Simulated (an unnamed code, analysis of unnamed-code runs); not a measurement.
# V_F in ScOF (P2_1/c), charge 0, part 2 of 2

Wanted: the geometry of V_F at charge 0 in ScOF (P2_1/c), and the states that it brings. We take a cell of 96 host atoms with 1 F taken out.

unnamed code; plane-wave PAW DFT, PBEsol; relaxation and single points of a defect supercell.

So far: Starting point; Relaxation, PBEsol.

**3. Levels and charges at this geometry**

Level of this step: plane-wave PAW DFT, PBEsol; single point of a neutral defect supercell on the structure relaxed with PBEsol (unnamed code).

This run also reports how far each state near the gap is spread, and the spin density at the nuclei.

The input, q0_M1.point/input.yaml:

```yaml
crystal:
  checkpoint: "../q0_M1.relax_smeared.run"
  host: checkpoint
basis:
  ecutwfc: 420
  xc_grid: 2
hamiltonian:
  xc: pbesol
kpoints:
  mp_grid: { grid: [1, 1, 1] }
magnetization:
  spin_polarized: true
  initial_magnetization: 1
  spin_locking: { lock_magnetization: hard }
scf:
  occupations: { method: fermi_dirac, width: 0.01 }
  max_iter: 80
output:
  forces: true
  eigenvalues: true
  charged_corrections:
    epsilon: [[3.33, 0.0, -0.09], [0.0, 4.06, 0.0], [-0.09, 0.0, 3.96]]
    static_epsilon: [[9.23, 0.0, -0.78], [0.0, 15.47, 0.0], [-0.78, 0.0, 14.34]]
    defect_position: [0.139551, 0.663631, 0.32953]
  eigenstates: { localisation: true }
  populations: true
  efg: {}
  band_densities: [{ bands: [v1, v1] }, { bands: [c1, c1] }]
  write_density: true
  write_potential: true
  volumetric_format: npy
checkpoint:
  read: "../q0_M1.relax_smeared.run"
  write: "../q0_M1.point.run"
  compress: false
  write_wavefunctions: false
  write_every: 100000
```

Launch:

```console
$ dft run input.yaml --threads 4 --pin off --max-ram 15073MiB --backend cpu --events-out ev --progress --plain --runs-dir out
```

Numbers of over 12 decimals in the logs are rounded to 6 here.

Log:

```text
[...]
crystal.checkpoint: the structure is that of <dir>, a `relax` run, at its step 5: its result, under pbesol at a charge of 0 e; 95 atoms read, 0 with a starting moment; crystal.structure_sha256 for this input is
[...]
Crystal: 95 atoms, lattice volume = 1084.796 Å³
Basis set: ecut = 420 eV, 21205 PW (Γ), exchange–correlation on 144×160×144 points (8 copies of the dense FFT grid, shifted against one another)
Bands: 476, of which v1, the nominal top of the filled ones, is band 381 counted from 1 (380 counted from 0)
Symmetry: 1 space group operations
[...]
k-points: 1
[...]
Stability of the state it starts from, as read at its close in the collinear treatment: not read negative (Ritz values of 1 − χ₀K, real part plus size of imaginary part, from 1.1 to 1.6, by its mixing steps under no symmetry); [...]
Starting moments: Σ|m| = 1 μB on 95 of 95 sites; this step starts from the density that it was given
[...]
SCF iter   1: F=—  HF=-110516.390878 eV  |F-HF|=—  |Δ(HF+E_count)|=         —  Δρ=1.00e-6 (↑9.78e-7 ↓1.00e-6)  dr2=3.62e-8  dr2_m=8.41e-11  M=1.000 μB ∫|m|=1.034 μB  β_m=0.30  ethr=1.51e-11  ⟨swp⟩=7.0  Hψ=2438  notcnv=0
[...]
SCF iter   2: F=-110516.390878 eV  HF=-110516.390878 eV  |F-HF|=3.55e-9  |Δ(HF+E_count)|=   1.43e-9  Δρ=5.05e-7 (↑4.91e-7 ↓5.05e-7)  dr2=1.30e-8  dr2_m=5.23e-11  M=1.000 μB ∫|m|=1.034 μB  ethr=4.76e-12  ⟨swp⟩=8.0  Hψ=4296  notcnv=0
SCF 1 converged in 2 iterations: F = -110516.390878 eV  dr2 = 1.30e-8
[...]
SCF converged after 2 iterations
[...]
Magnetization: 1.0000 μB (381.0000 up, 380.0000 down)
Absolute magnetization: 1.0356 μB (∫|ρ↑−ρ↓|, with the PAW one-centre terms)
[...]
Per-site moments (μB) at R_I (Å): [(0.000104768, 0.850135), (0.00080743, 0.850920), (0.00239555, 0.848909), [... 92 left out ...]
Free energy (F): -110516.390878 eV
[...]
Internal energy: -110516.390878 eV  (E = F + TS)
E sigma→0 (E₀):  -110516.390878 eV
Fermi energy:    11.369957 (↑ 11.426277, ↓ 9.614764) eV
[...]
--- Forces (eV/Å), atoms counted from 1 ---
  atom   1  Sc    -0.00130093    -0.00136766     0.00271971
  atom   2  Sc    -0.00117297     0.00182589     0.00324553
  [... 3 atoms left out ...]
  atom   6  Sc    -0.00373439    -0.00070407    -0.00224062
  atom   7  Sc     0.00127975     0.00520456    -0.00374038
  [... 6 atoms left out ...]
  atom  14  O      0.00055170    -0.00378575     0.00176493
  [... 3 atoms left out ...]
  atom  18  F      0.00046279     0.00104990     0.00251670
  atom  19  F      0.00031476    -0.00059002     0.00121162
  atom  20  F      0.00045432     0.00116385     0.00049256
  [... 1 atom left out ...]
  atom  22  F     -0.00058774    -0.00078857    -0.00410249
  [... 23 atoms left out ...]
  atom  46  F     -0.00128355    -0.00030136     0.00467925
  [... 2 atoms left out ...]
  atom  49  Sc     0.00193468     0.00010221     0.00407242
  [... 9 atoms left out ...]
  atom  59  O     -0.00369199    -0.00125074    -0.00060372
  [... 36 atoms left out ...]
  max |Σ_I F_I| component: 7.68e-6 eV/Å
--- PAW observables at the nuclei: V_zz in 10²¹ V/m², potentials from the cell's mean, atoms counted from 1 ---
  [... 10 lines on atoms farther from the defect left out ...]
  atom   6  Sc V_zz =    +3.420712   η = 0.2353   by run symmetry: allowed
            electrostatic potential = -2368.989482 V   contact ρ = 48427.285102 e/Å³   contact ρ_s (e/Å³): all electrons +0.775845, valence +0.914160
  atom   7  Sc V_zz =    +3.374677   η = 0.3896   by run symmetry: allowed
[...]
atom  14  O  V_zz =    +0.709786   η = 0.1006   by run symmetry: allowed
[...]
atom  18  F  V_zz =    -3.816160   η = 0.9625   by run symmetry: allowed
[...]
atom  19  F  V_zz =    +3.748049   η = 0.9429   by run symmetry: allowed
[...]
atom  20  F  V_zz =    -4.335330   η = 0.7846   by run symmetry: allowed
[...]
atom  22  F  V_zz =    -4.011812   η = 0.8201   by run symmetry: allowed
[...]
atom  46  F  V_zz =    -3.828615   η = 0.8920   by run symmetry: allowed
[...]
atom  49  Sc V_zz =    -2.651118   η = 0.7275   by run symmetry: allowed
[...]
atom  59  O  V_zz =    -0.950189   η = 0.3227   by run symmetry: allowed
[...]
--- Band table (eV) ---
[...]
--- Löwdin populations: 95 sites ---
  site symbol       q [e]    m [muB]
     0     Sc      9.7804     0.0007
     1     Sc      9.7798     0.0020
  [... 3 atoms left out ...]
     5     Sc      9.9125     0.3026
     6     Sc      9.8947     0.2425
  [... 6 atoms left out ...]
    13      O      6.6764    -0.0024
  [... 3 atoms left out ...]
    17      F      7.4792     0.0031
    18      F      7.4788     0.0032
    19      F      7.4717     0.0029
  [... 1 atom left out ...]
    21      F      7.4784     0.0036
  [... 23 atoms left out ...]
    45      F      7.4778     0.0060
  [... 2 atoms left out ...]
    48     Sc      9.8891     0.2278
  [... 9 atoms left out ...]
    58      O      6.6756     0.0009
  [... 36 atoms left out ...]
  spilling = 0.002937 (of n_electrons = 761.000000)
--- Band densities, each state counted as filled ---
  window                                       electrons  max residual (eV)  cut levels
  bands: [v1, v1]                    1.000000 + 1.000000             5.5e-5           0
  bands: [c1, c1]                    1.000000 + 1.000000             1.3e-5           0
```

Elapsed: 44 s, on 4 threads of Arm Neoverse V1, shared host; peak memory 2.7 GiB; 2.8 min of CPU time.

States next to the filling edge at the first k-point, on the run's own zero (eigenstates.tsv). The participation number counts the atoms that a state is spread over, of 95; bands count from 0.

```tsv
spin	band	energy (eV)	occupation	participation	largest share on	share
down	374	7.274	1.00	32.6	O86	0.05
down	375	7.279	1.00	29.8	O63	0.05
down	376	7.305	1.00	28.8	O84	0.05
down	377	7.309	1.00	29.4	O12	0.06
down	378	7.354	1.00	31.3	O16	0.05
down	379	7.359	1.00	31.4	O35	0.05
down	380	11.865	0.00	14.0	Sc6	0.15
down	381	12.005	0.00	41.3	Sc8	0.05
down	382	12.018	0.00	31.6	Sc28	0.07
down	383	12.030	0.00	37.2	Sc27	0.06
down	384	12.041	0.00	29.6	Sc29	0.08
up	375	7.276	1.00	29.5	O36	0.06
up	376	7.303	1.00	28.6	O56	0.06
up	377	7.307	1.00	29.2	O12	0.06
up	378	7.352	1.00	30.5	O16	0.05
up	379	7.358	1.00	30.5	O35	0.05
up	380	10.875	1.00	7.5	Sc6	0.24
up	381	11.979	0.00	41.4	Sc7	0.07
up	382	12.011	0.00	33.8	Sc28	0.06
up	383	12.020	0.00	32.4	Sc31	0.06
up	384	12.025	0.00	45.1	Sc30	0.05
up	385	12.030	0.00	41.7	Sc29	0.05
```

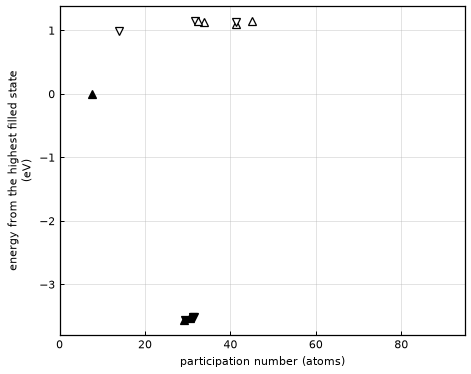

States next to the filling edge at the first k-point: energy against spread. Filled marks are occupied, open marks empty; triangles up and down are the spins.

Under PBEsol at the zone centre alone, the highest filled state is spin up, spread over 8 of 95 atoms, and the lowest empty one, 0.99 eV above it, is spin down, spread over 14 of 95 atoms.

Löwdin populations of the atoms near the centre, and their excess over far atoms of the same element, which can also hold differences between inequivalent host sites (the log counts sites from 0):

```tsv
atom	distance from the centre (Å)	electrons	excess
Sc6	2.14	9.912	0.131
Sc7	2.21	9.895	0.114
Sc49	2.28	9.889	0.108
O59	2.45	6.676	0.002
F20	2.53	7.472	-0.007
F46	2.70	7.478	-0.001
F22	2.71	7.478	0.000
F19	2.73	7.479	0.000
```

The largest moments in the atoms' spheres: Sc6 0.09, Sc49 0.07, Sc7 0.07, F46 0.01, O59 0.01, F20 0.01 μB.

Isotropic hyperfine couplings from the contact spin densities (Fermi contact term with core polarisation, no dipolar part), the largest:

```tsv
atom	isotope	distance from the centre (Å)	contact spin density (e/Å³)	A (MHz)
Sc6	45Sc	2.14	0.776	125.0
F46	19F	2.70	0.137	85.3
F22	19F	2.71	0.136	84.6
Sc7	45Sc	2.21	0.486	78.4
F18	19F	2.74	0.0947	59.0
F19	19F	2.73	0.0813	50.7
F20	19F	2.53	0.0768	47.9
Sc49	45Sc	2.28	0.287	46.3
F64	19F	5.13	0.0218	13.6
Sc51	45Sc	4.08	0.0480	7.7
```

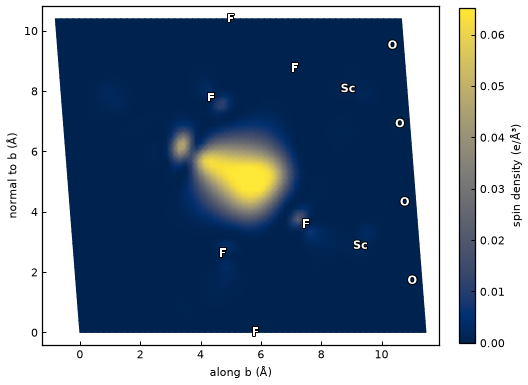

Spin density in the bc plane at fractional x = 0.140, through the centre, with atoms of Sc and O and F within 0.45 Å of it.

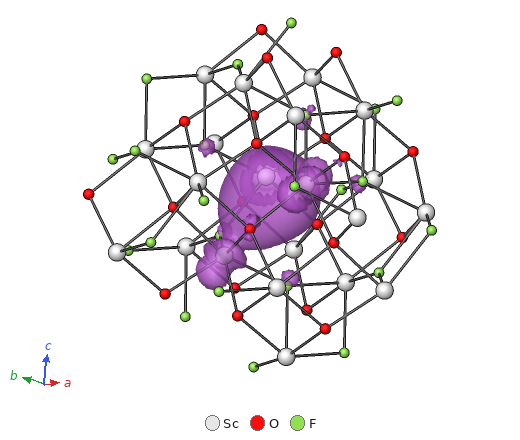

Surface of spin density = 0.014 e/Å³, which holds about 70 % of the integral of its size. Atoms within 5.5 Å of the centre are drawn.

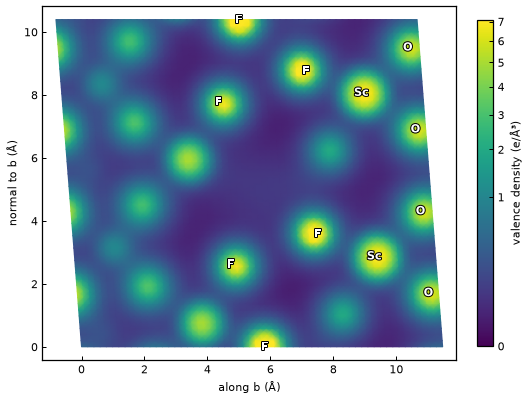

Valence density in the bc plane at fractional x = 0.140, through the centre, with atoms of Sc and O and F within 0.45 Å of it. It is the smooth field of the valence electrons, not physical close to the nuclei. The colour scale is stretched toward low values.

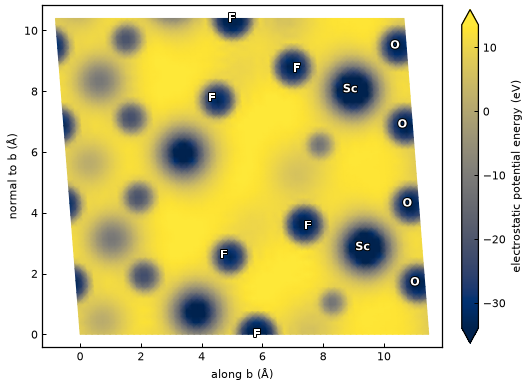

Electrostatic potential energy in the bc plane at fractional x = 0.140, through the centre, with atoms of Sc and O and F within 0.45 Å of it. With pseudopotentials it is smooth inside the atoms' cores, unlike the true potential.

From the caveats of place-levels on the PBEsol run of this state at the zone centre alone, each cut to its opening words:

- charge 0 (1 μB): its only k-point is the zone centre, where a defect's energies can be off by tenths of an eV or more
- charge 0 (1 μB): flagged: stability check not made

**4. Outcome**

```yaml
charge: 0
total_moment: 1.00 μB, locked in the input
energy_gained_in_the_first_finished_relaxation_of_this_state_as_set_up: 3.83 eV, from the randomly displaced start
largest_displacement_from_the_ideal_sites: 0.10 Å
atoms_nearest_to_the_centre: Sc 2.14, Sc 2.21, Sc 2.28, O 2.45, F 2.53, F 2.70, F 2.71, F 2.73, F 2.74 Å
highest_filled_state_at_the_first_k_point: spin up, spread over 8 of 95 atoms
lowest_empty_state_at_the_first_k_point: 0.99 eV above it, spin down, spread over 14 of 95 atoms
largest_contact_hyperfine_coupling: 125 MHz (45Sc, Sc6)
```

What this shows: At charge 0 the cell relaxes by 3.83 eV from its start (a figure that depends in part on that start) in its first finished relaxation; after the last one (PBEsol) atoms stand up to 0.10 Å from the ideal sites; at the first k-point the highest filled state is spread over 8 of 95 atoms and the lowest empty one lies 0.99 eV above it. place-levels (PBEsol) holds charge 0 at 1 μB. The energy fell by 3.830 eV from the randomly displaced start; against the sites as typed, O59 ends farthest off, by 0.10 Å, once the mean shift is taken out. Keep in mind: sampling at the zone centre alone can move energies of charged and open-shell states by tenths of an eV or more in cells of this size; PBEsol makes the gap too small and tends to spread out bound carriers.

[Logs are printed without paths, hosts, clocks, repeated set-up lines and the standing remarks that a program may print on its own settings, such as how far it seeks lower states.]

[Hosts, paths, dates, database ids (printed as entryN), source tags and the programs' standing remarks are cut or masked in the printed files.]

[A defect's name tells the site on which it was built; relaxed atoms can leave that site.]

[For some hosts the program warned that the k-mesh of the response run may be too coarse for force constants and the static dielectric constant; such warnings are not shown here.]
